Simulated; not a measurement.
# Al_Si in SiC (P6_3mc), charge −1

How does the lattice of SiC (P6_3mc) respond to Al_Si at charge −1, and which states lie at the filling edge? The model is a cell of 108 host atoms with 1 Si taken out and 1 Al put in.

Main program and level: unnamed code; plane-wave PAW DFT, r2SCAN; relaxation and single points of a defect supercell at fixed charge in a uniform background.

**1. Starting point**

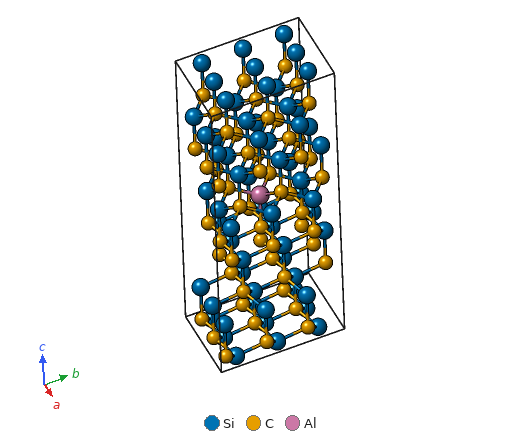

The starting structure, seen slightly off an axis (silicon blue, carbon orange, aluminium pink). Some periodic images of atoms are drawn too.

The cell holds 108 atoms: 53 Si, 54 C and 1 Al. Cell: a = 9.236 Å, b = 9.236 Å, c = 15.108 Å, α = 90.0°, β = 90.0°, γ = 120.0°. It derives from SiC (space group P6_3mc). Nearest the centre at fractional (0.667, 0.667, 0.500): Al101 at 0.00 Å, C71 at 1.89 Å, C107 at 1.89 Å, C59 at 1.89 Å, C104 at 1.89 Å, Si77 at 3.08 Å, Si53 at 3.08 Å, Si5 at 3.08 Å. The cell carries charge −1.

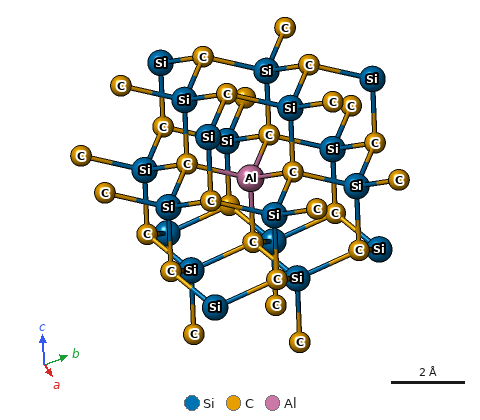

The atoms within 5 Å of the centre.

The host's dielectric constants go in as inputs: (7.09, 7.09, 7.35) for the electrons alone, (10.43, 10.43, 10.95) with the ions, computed on the host (DFPT, PBEsol, on the r2SCAN cell), and a cell off the functional's own equilibrium shifts the ionic part.

The cell's shortest repeat is 9.2 Å.

**2. Relaxation, r2SCAN**

Random displacements of about 0.05 Å break the site symmetry at the start, so that the relaxation can reach a distorted minimum if there is one. Forces are taken at one point at (¼, ¼, ¼). The cell holds 1 electron more than the neutral one, with a uniform background that keeps it neutral on the whole.

The input, qm1.relax/input.yaml:

```yaml
crystal:
  lattice:
    - [3.07866498, 0.0, 0.0]
    - [-1.53933249, 2.66620208, 0.0]
    - [0.0, 0.0, 15.1078644]
  atoms:
    - { symbol: Si, position: [0.33333333, 0.66666667, 0.8329854] }
    - { symbol: Si, position: [0.66666667, 0.33333333, 0.3329854] }
    - { symbol: Si, position: [0.66666667, 0.33333333, 0.66650102] }
    - { symbol: Si, position: [0.33333333, 0.66666667, 0.16650102] }
    - { symbol: Si, position: [0.0, 0.0, 0.49972248] }
    - { symbol: Si, position: [0.0, 0.0, 0.99972248] }
    - { symbol: C, position: [0.0, 0.0, 0.87436694] }
    - { symbol: C, position: [0.0, 0.0, 0.37436694] }
    - { symbol: C, position: [0.33333333, 0.66666667, 0.70799668] }
    - { symbol: C, position: [0.66666667, 0.33333333, 0.20799668] }
    - { symbol: C, position: [0.66666667, 0.33333333, 0.54152848] }
    - { symbol: C, position: [0.33333333, 0.66666667, 0.04152848] }
  supercell: [3, 3, 1]
  defects: [{ substitution: { at: 100, symbol: Al } }]
total_charge: -1
basis:
  ecutwfc: 500
  xc_grid: 2
hamiltonian:
  xc: r2scan
  pseudopotentials: { kind: paw, paw: { folder: soft_1 } }
kpoints:
  mp_grid: { grid: [1, 1, 1], shift: [0.25, 0.25, 0.25] }
scf:
  occupations: { method: fixed }
  max_iter: 100
output:
  forces: true
  charged_corrections:
    epsilon: [7.09, 7.09, 7.35]
    static_epsilon: [10.43, 10.43, 10.95]
relax:
  f_tol: 0.02
  max_steps: 80
  random_displacement: { amplitude: 0.05, seed: 4907 }
checkpoint:
  write: "../qm1.relax.run"
  compress: false
  write_wavefunctions: true
  write_every: 100000
```

Started as:

```console
> dft run input.yaml --threads 4 --pin off --max-ram 15073MiB --backend cpu --events-out ev --progress --plain --runs-dir out
```

Numbers of over 12 decimals in the logs are rounded to 6 here.

Output:

```text
[... repeated set-up lines and file paths are left out, and long positions are rounded to six places ...]
Engine: dft, aarch64-unknown-linux-gnu
Pseudopotentials: kind: paw
Pseudopotential: Si, paw, valence charge 4, recommended cutoff 500 eV (meta_gga), soft_1/Si.paw
Pseudopotential: C, paw, valence charge 4, recommended cutoff 500 eV (meta_gga), soft_1/C.paw
Pseudopotential: Al, paw, valence charge 3, recommended cutoff 500 eV (meta_gga), soft_1/Al.paw
Functional definition: r2SCAN
  parameter k0 = 0.174
  parameter k1 = 0.065
  parameter a1 = 4.9479
  exchange = r2scan_x(k0 = k0, k1 = k1, a1 = a1)
  correlation = r2scan_c
Crystal: 108 atoms, lattice volume = 1116.095 Å³
Basis set: ecut = 500 eV, 28399 PW (Γ), exchange–correlation on 144×144×240 points (8 copies of the dense FFT grid, shifted against one another)
Bands: 324, of which v1, the nominal top of the filled ones, is band 216 counted from 1 (215 counted from 0)
Symmetry: 1 space group operations
k-points: 1
Non-local potential: Si, projectors of the file, l = 0: 2, l = 1: 2, l = 2: 1
Non-local potential: C, projectors of the file, l = 0: 2, l = 1: 2, l = 2: 1
Non-local potential: Al, projectors of the file, l = 0: 2, l = 1: 2, l = 2: 1
PAW form: soft (Blöchl's): semilocal exchange-correlation on the pseudo side does not see the compensation charge
PAW frozen core: Si, regenerated for the run's functional (the file was generated under x = pbe(κ = 0.804, μ = 0.219515), c = pbe(β = 0.066725))
PAW frozen core: C, regenerated for the run's functional (the file was generated under x = pbe(κ = 0.804, μ = 0.219515), c = pbe(β = 0.066725))
PAW frozen core: Al, regenerated for the run's functional (the file was generated under x = pbe(κ = 0.804, μ = 0.219515), c = pbe(β = 0.066725))
PAW one-centre angular grid: Si, 302 points (default); XC on 160 Gauss nodes
PAW one-centre angular grid: C, 302 points (default); XC on 219 of its mesh's 2255 points in the sphere
PAW one-centre angular grid: Al, 302 points (default); XC on 160 Gauss nodes
Initial density: superposition of atomic densities (chi_scale 0.1, normalization cell, long waves kept (reshape's long-wave potential 0.05 eV rms))
Initial wavefunctions: pseudopotential atomic-orbital guess
Functional: x = r2scan, c = r2scan; τ floored in thin density (d = 2e-4 eV/Å³)
SCF iter   1: F=—  HF=-48080.612001 eV  |F-HF|=—  |Δ(HF+E_count)|=         —  Δρ=1.32e-1  dr2=2.44e2  dr2_τ=2.78e1  ethr=3.10e-3  ⟨swp⟩=5.0  Hψ=1111  notcnv=0  defer=105
preconditioner: auto → Resta (q_TF=auto, 2.329 Å⁻¹)  ε∞=3.9  [insulator: Δε(μ)=4.275 eV  Ē_g=13.675 eV  n_scr=244 (ndim 8)  ℏωp=23.1 eV  f_vac=0.000  ε∞_Penn≈3.9]
SCF iter   2: F=—  HF=-48020.116016 eV  |F-HF|=—  |Δ(HF+E_count)|=    6.05e1  Δρ=4.88e-2  dr2=2.50e1  dr2_τ=2.77e0  ethr=3.10e-3  ⟨swp⟩=3.0  Hψ=677  notcnv=0  defer=104
SCF iter   3: F=—  HF=-48021.657359 eV  |F-HF|=—  |Δ(HF+E_count)|=    1.54e0  Δρ=1.87e-2  dr2=2.57e0  dr2_τ=8.61e-2  ethr=3.10e-3  ⟨swp⟩=2.0  Hψ=427  notcnv=0  defer=105
SCF iter   4: F=—  HF=-48022.143480 eV  |F-HF|=—  |Δ(HF+E_count)|=   4.86e-1  Δρ=1.70e-3  dr2=2.53e-2  dr2_τ=2.78e-3  ethr=5.96e-4  ⟨swp⟩=3.0  Hψ=550  notcnv=0  defer=106
SCF iter   5: F=—  HF=-48022.146761 eV  |F-HF|=—  |Δ(HF+E_count)|=   3.28e-3  Δρ=4.38e-4  dr2=2.53e-3  dr2_τ=1.72e-4  ethr=5.85e-6  ⟨swp⟩=3.0  Hψ=398  notcnv=0  defer=106
SCF iter   6: F=—  HF=-48022.146750 eV  |F-HF|=—  |Δ(HF+E_count)|=   1.07e-5  Δρ=1.19e-4  dr2=1.87e-4  dr2_τ=1.79e-5  ethr=5.86e-7  ⟨swp⟩=3.0  Hψ=542  notcnv=0  defer=106
SCF iter   7: F=-48022.146768 eV  HF=-48022.146769 eV  |F-HF|=1.10e-6  |Δ(HF+E_count)|=   1.92e-5  Δρ=2.96e-5  dr2=9.15e-6  dr2_τ=8.33e-7  ethr=2.31e-9  ⟨swp⟩=3.0  Hψ=1162  notcnv=0
SCF 1 converged in 7 iterations: F = -48022.146768 eV  dr2 = 9.15e-6
  greatest PAW one-centre occupation: 0.673 electrons in one spin orbital (limit 2), on the C atom at site 70 (counted from 0), in its partial waves of l = 0
relax step   1: F+E_penalty+E_count = -48022.14676838 eV  Δ(F+E_penalty+E_count) = +0.000e0 eV  max|allowed force component| = 3.614e0 eV/Å  Δτ_max = 0.0000 Å  (7 SCF iters, dr2 threshold 1.00e-5 eV, accepted)
[... the SCF cycles and remarks between the steps are left out from here to the last step ...]
relax step   2: F+E_penalty+E_count = -48025.40162575 eV  Δ(F+E_penalty+E_count) = -3.255e0 eV  max|allowed force component| = 1.677e0 eV/Å  Δτ_max = 0.0747 Å  (6 SCF iters, dr2 threshold 1.00e-4 eV, accepted)
relax step   3: F+E_penalty+E_count = -48026.43305585 eV  Δ(F+E_penalty+E_count) = -1.031e0 eV  max|allowed force component| = 8.187e-2 eV/Å  Δτ_max = 0.0648 Å  (5 SCF iters, dr2 threshold 1.00e-4 eV, accepted)
relax step   4: F+E_penalty+E_count = -48026.43460244 eV  Δ(F+E_penalty+E_count) = -1.547e-3 eV  max|allowed force component| = 5.287e-2 eV/Å  Δτ_max = 0.0051 Å  (5 SCF iters, dr2 threshold 4.19e-7 eV, accepted)
SCF iter   1: F=—  HF=-48026.436448 eV  |F-HF|=—  |Δ(HF+E_count)|=         —  Δρ=1.66e-4  dr2=1.14e-3  dr2_τ=1.88e-4  ethr=1.28e-6  ⟨swp⟩=5.0  Hψ=606  notcnv=0  defer=106
SCF iter   2: F=—  HF=-48026.436287 eV  |F-HF|=—  |Δ(HF+E_count)|=   1.61e-4  Δρ=1.00e-4  dr2=1.50e-4  dr2_τ=1.00e-6  ethr=2.65e-7  ⟨swp⟩=2.0  Hψ=334  notcnv=0  defer=106
SCF iter   3: F=—  HF=-48026.436243 eV  |F-HF|=—  |Δ(HF+E_count)|=   4.45e-5  Δρ=3.16e-5  dr2=7.94e-6  dr2_τ=2.34e-7  ethr=3.47e-8  ⟨swp⟩=2.0  Hψ=344  notcnv=0  defer=106
SCF iter   4: F=—  HF=-48026.435822 eV  |F-HF|=—  |Δ(HF+E_count)|=   4.20e-4  Δρ=4.98e-6  dr2=3.29e-7  dr2_τ=3.07e-8  ethr=1.84e-9  ⟨swp⟩=2.0  Hψ=394  notcnv=0  defer=103
SCF iter   5: F=-48026.435823 eV  HF=-48026.435823 eV  |F-HF|=1.12e-8  |Δ(HF+E_count)|=   7.70e-8  Δρ=1.51e-6  dr2=3.64e-8  dr2_τ=3.29e-9  ethr=2.31e-11  ⟨swp⟩=5.0  Hψ=970  notcnv=0
SCF 5 converged in 5 iterations: F = -48026.435823 eV  dr2 = 3.64e-8
relax step   5: F+E_penalty+E_count = -48026.43582251 eV  Δ(F+E_penalty+E_count) = -1.220e-3 eV  max|allowed force component| = 3.715e-3 eV/Å  Δτ_max = 0.0016 Å  (5 SCF iters, accepted)
NSCF: frozen V_eff on 1 k-points
the band table was solved once a step of the walk had ended and its energy, with any forces and stress, was formed, with the checks that follow a solve (1764 applications of the Hamiltonian). They found nothing against the state; [...]
iter 1 solved again at ethr=8.46e-12 eV; its pass at ethr=3.10e-3 eV (dr2=3.66e-8 eV) is discarded
SCF iter   1: F=—  HF=-48026.435823 eV  |F-HF|=—  |Δ(HF+E_count)|=         —  Δρ=1.51e-6  dr2=3.65e-8  dr2_τ=3.29e-9  ethr=8.46e-12  ⟨swp⟩=1.0  Hψ=900  notcnv=0
SCF iter   2: F=-48026.435823 eV  HF=-48026.435823 eV  |F-HF|=2.44e-9  |Δ(HF+E_count)|=   1.32e-9  Δρ=7.60e-7  dr2=6.61e-9  dr2_τ=2.64e-10  ethr=8.44e-12  ⟨swp⟩=3.0  Hψ=750  notcnv=0
SCF 6 converged in 2 iterations: F = -48026.435823 eV  dr2 = 6.61e-9
NSCF: frozen V_eff on 1 k-points
the band table was solved once a step of the walk had ended and its energy, with any forces and stress, was formed, with the checks that follow a solve (1060 applications of the Hamiltonian). They found nothing against the state; [...]
SCF converged after 2 iterations
Free energy (F): -48026.435823 eV
Harris-Foulkes:  -48026.435823 eV  (|F-HF|=2.44e-9)
Internal energy: -48026.435823 eV  (E = F + TS)
E sigma→0 (E₀):  -48026.435823 eV
Fermi energy:    9.232671 eV
--- Per-component energies (eV) ---
  E_band       = 1366.413946
  E_kinetic    = 7214.109480
  E_local      = -5154.964480  (includes V_loc(G=0)·N_el)
  E_nonlocal   = 2372.298869
  E_hartree    = 1753.981592
  E_xc         = -5473.509949
  E_vxc        = -6360.848456  (∫ρ·V_xc dr)
  E_paw        = -33432.635203  (= ΣΔE_a)
  E_vpaw       = -508.124513  (= ΣTr[D̂ρ^β])
  E_aug_tail   = 0.000785  (compensation charges beyond the density's cutoff)
  E_vtau       = 295.979113  (kinetic-family band-sum trace: ∫τ·v_τ [+ j·A + Jᵃ·Aᵃ] dr)
  E_ewald      = -15300.268065
  E_core_change = -5.448852  (= ΣΔE_core)
  E_smearing   = -0.000000  (= −TS)
  E_closure    = 0.000000  (closes the sum)
  E_deformation_potential = -18.079271  (in the stress; not in F)
  Σ components = -48026.435823   (vs F -48026.435823, Δ=0.00e0)
--- Forces (eV/Å), atoms counted from 1 ---
  atom   1  Si    -0.00007835     0.00086010    -0.00058346
  atom   2  Si    -0.00140893    -0.00071186    -0.00049956
  [... 2 atoms left out ...]
  atom   5  Si     0.00018236     0.00121749    -0.00337286
  [... 47 atoms left out ...]
  atom  53  Si     0.00104250     0.00146312    -0.00075036
  [... 5 atoms left out ...]
  atom  59  C      0.00057829    -0.00161597    -0.00120408
  [... 5 atoms left out ...]
  atom  65  Si     0.00213524     0.00037269    -0.00191101
  [... 5 atoms left out ...]
  atom  71  C     -0.00162854    -0.00016564    -0.00059584
  [... 5 atoms left out ...]
  atom  77  Si    -0.00075073     0.00092429    -0.00011769
  [... 11 atoms left out ...]
  atom  89  Si    -0.00220883     0.00080419    -0.00083206
  [... 11 atoms left out ...]
  atom 101  Al     0.00032759     0.00037299    -0.00282042
  [... 2 atoms left out ...]
  atom 104  C      0.00020420    -0.00040666    -0.00018196
  [... 2 atoms left out ...]
  atom 107  C      0.00059306    -0.00148450    -0.00180889
  [... 1 atom left out ...]
  max |Σ_I F_I| component: 8.62e-2 eV/Å
--- Charged-cell corrections in eV (Makov–Payne, q = -1.000 e, ε = [10.430, 10.430, 10.950]) ---
  F (periodic)     = -48026.435823  (uncorrected; the corrections below are reported, never added to it)
  E_corr1          = +0.166523  (monopole, q²α_M/2ε̄L, of the cell on which ε is isotropic)
  F Makov-Payne    = -48026.269300  (F + E_corr1; no measured alignment; for a localised charge, not one spread in a band: unchecked)
  no potential alignment in this run, which stands beside a crystal: run the host's input off dft write-host-input, and read the two finished runs by dft place-levels (neither reads a slab, a wire or a sheet, whose cell leaves a vacuum)
--- Band table (eV) ---
  k-point 0: bands = ["-6.4943", "-6.1613", "-6.0208", "-5.9877", [... 316 left out ...] "18.0917", "18.1235", "18.1546", "18.1872"]
--- Relaxed structure (5 steps of the walk, 5 accepted, 0 SCFs on fresh bases) ---
  F+E_penalty+E_count = -48026.43582251 eV   max|allowed force component| = 3.715e-3 eV/Å
  atoms:
    - { symbol: Si, position: [0.111601, 0.221364, 0.832536] }
    - { symbol: Si, position: [0.221718, 0.111302, 0.333352] }
    [... 2 atoms left out ...]
    - { symbol: Si, position: [-0.000174, -0.001600, 0.500414] }
    [... 47 atoms left out ...]
    - { symbol: Si, position: [0.334642, 0.333202, 0.500415] }
    [... 5 atoms left out ...]
    - { symbol: C, position: [0.550764, 0.435178, 0.543320] }
    [... 5 atoms left out ...]
    - { symbol: Si, position: [0.334494, 0.668550, 0.500417] }
    [... 5 atoms left out ...]
    - { symbol: C, position: [0.550886, 0.782195, 0.543336] }
    [... 5 atoms left out ...]
    - { symbol: Si, position: [0.664506, -0.001461, 0.500405] }
    [... 11 atoms left out ...]
    - { symbol: Si, position: [0.664555, 0.333136, 0.500406] }
    [... 11 atoms left out ...]
    - { symbol: Al, position: [0.666265, 0.666744, 0.499388] }
    [... 2 atoms left out ...]
    - { symbol: C, position: [0.666038, 0.666986, 0.368584] }
    [... 2 atoms left out ...]
    - { symbol: C, position: [0.897885, 0.782324, 0.543321] }
    [... 1 atom left out ...]
```

Elapsed: 2.9 min, on 4 threads of Arm Neoverse V1, shared host; peak memory 3 GiB.

Step by step:

```
step  energy less that of the first step (eV)  largest force component (eV/Å)
   1                                   0.0000                          3.6138
   2                                  -3.2549                          1.6770
   3                                  -4.2863                          0.0819
   4                                  -4.2878                          0.0529
   5                                  -4.2891                          0.0037
```

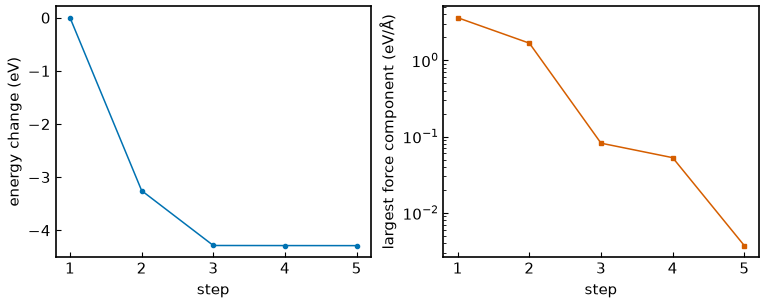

Energy and largest force along the relaxation.

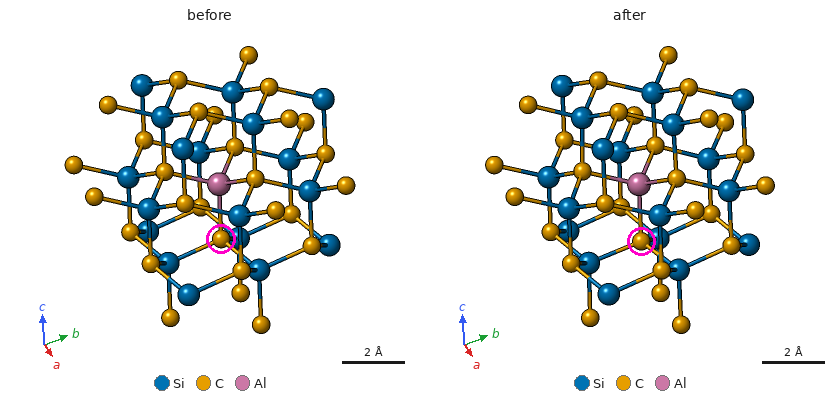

Before and after: the atoms that start within 5 Å of the centre. C104, which moves most, is ringed if it is among them.

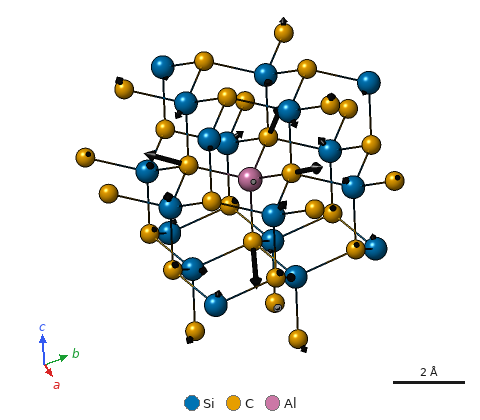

Displacements in the relaxation from the typed sites near the centre, exaggerated, the mean shift taken out; the longest in the cell stands for 0.09 Å.

The atoms that moved most (Å, from the sites as typed, ahead of the random displacement, the mean shift of all atoms taken out):

```csv
atom,dx,dy,dz,length
C104,-0.009,0.005,-0.087,0.087
C71,-0.066,0.038,0.028,0.081
C107,0.060,0.039,0.028,0.077
C59,-0.003,-0.071,0.028,0.077
Si29,-0.011,0.018,0.011,0.024
Si89,-0.021,0.001,0.011,0.023
Si65,0.000,0.018,0.011,0.021
Si77,-0.015,-0.009,0.011,0.021
```

The largest force component ends at 0.0037 eV/Å, within the tolerance of 0.02 eV/Å. The energy fell by 4.29 eV, counted from the randomly displaced start.

Neighbours of Al101 at the end:

```
atom  distance (Å)
 C71         1.962
 C59         1.968
C107         1.968
C104         1.976
Si53         3.072
 Si5         3.072
Si77         3.073
Si65         3.073
Si89         3.073
Si29         3.073
Si63         3.076
Si62         3.078
Si50         3.078
Si98         3.078
Si99         3.083
Si51         3.084
```

[end of part 1 of 2]

[Logs are printed without paths, hosts, clocks, repeated set-up lines and the standing remarks that a program may print on its own settings, such as how far it seeks lower states.]

[Hosts, paths, dates, database ids (printed as entryN), source tags and the programs' standing remarks are cut or masked in the printed files.]

[A defect's name tells the site on which it was built; relaxed atoms can leave that site.]

[For some hosts the program warned that the k-mesh of the response run may be too coarse for force constants and the static dielectric constant; such warnings are not shown here.]
